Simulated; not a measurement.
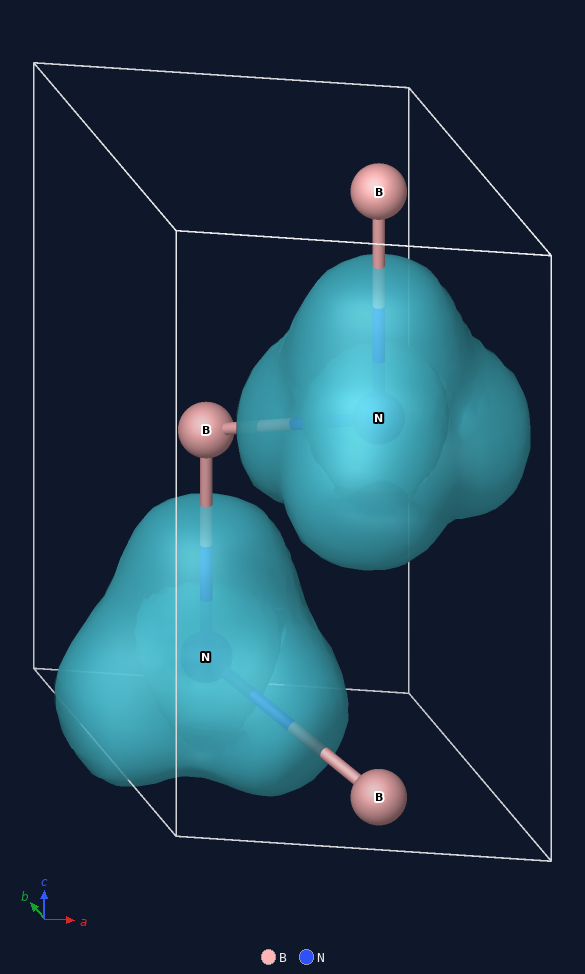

Figure. BN. Isosurface of the electron localisation function at 0.7 (cyan), seen at an oblique angle. Core shells and regions of very low density are left out. Sticks mark near contacts.

Space group P6₃mc; a structure from a database of computed crystals, not necessarily the ambient phase; changed on purpose from its base cell (shift of B1 along [0 0 1], its symmetry partners moved alike: +0.000 A in the relaxed cell; c/a of the conventional cell at fixed volume 1.8201); computed pressure about 4 GPa in this cell.

Level of theory: DFT LDA, scalar-relativistic, plane waves, PAW.

In a PAW calculation such maps are meaningful between the atoms, not at the nuclei.

Identify the bonds, lone pairs and shells in this picture.

Answer. The surface consists of two regions on N in which the atom's valence shell and bonds are merged, counted in one cell of 4 atoms. Regions shared between cells count once. Profiles from the grid: B–N (1.52 Å): the ELF peaks at about 0.95 between the atoms (a shared but strongly polarised pair). B–N (1.67 Å): the ELF peaks at about 0.90 between the atoms: a shared but strongly polarised pair.

Does the calculation make it a metal, or give it a gap?

Answer. It is gapped, with a Kohn–Sham gap of 4.5 eV on the k-point mesh (the band edges may lie off the mesh, which would make the gap smaller).

Cost: the LDA single point behind this (4 atoms in its input) took 6.4 s on one thread of Arm Neoverse N1, with a peak memory of 0.3 GiB. Launch command: `dft run input.yaml --threads 1 --pin off --max-ram 2048MiB --backend cpu --events-out ev --progress --plain --runs-dir out`. The host was shared, and the program was a development build.
